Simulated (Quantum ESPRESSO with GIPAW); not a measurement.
# Chemical-shift anisotropy of ⁸⁹Y in YF₃

Waimirite-(Y) (YF₃), space group Pnma, No. 62. GIPAW with PBEsol, as programmed for Quantum ESPRESSO, gave the shielding tensors, after the atoms had been relaxed in the given cell. The plot shows what the Y site would give in a powder that doesn't spin, from the shielding tensor alone; couplings to other nuclei are left out, and 1.8 ppm of broadening is added. No reference line is used, so all values count from the isotropic shift.

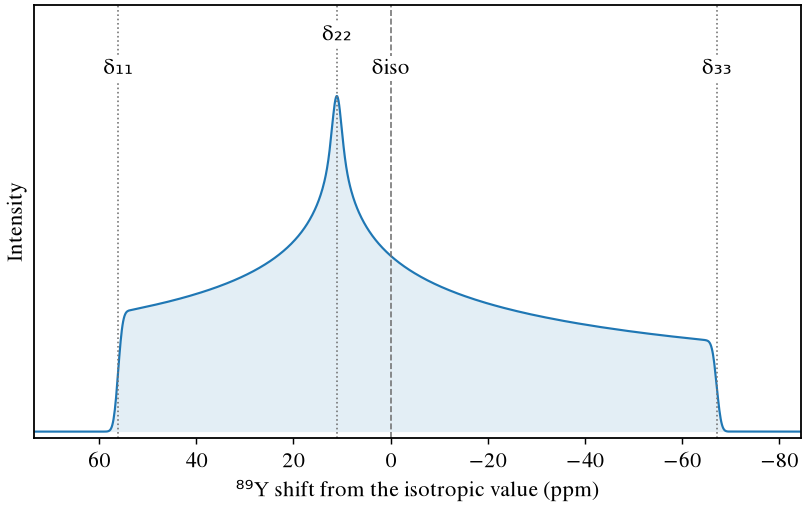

Each Y atom has nine F at 2.28 to 2.54 Å. The pattern's two ends give δ₁₁ = 56.1 ppm and δ₃₃ = −67.1 ppm, its peak δ₂₂ = 11.1 ppm. The span is 123.2 ppm. Fast spinning at the magic angle would gather all this into one line at zero, the mean of the three.

Values given without a source come from calculations.

Wall times in the study that this comes from, which may hold more runs than are used here (PBEsol, YF3, 16 atoms, k-mesh 2×2×3, cutoff 55 Ry), all on 8 MPI ranks of Arm Neoverse N1, shared host:

| program | run | wall time |
| --- | --- | --- |
| Quantum ESPRESSO's pw.x | SCF | 41 s |
| Quantum ESPRESSO's gipaw.x | NMR shieldings | 2.8 min |

Each time is that of one step. Some steps read the files of earlier runs, which need not all be listed here.

[This study's Quantum ESPRESSO runs used a patched development version (8.0dev).]
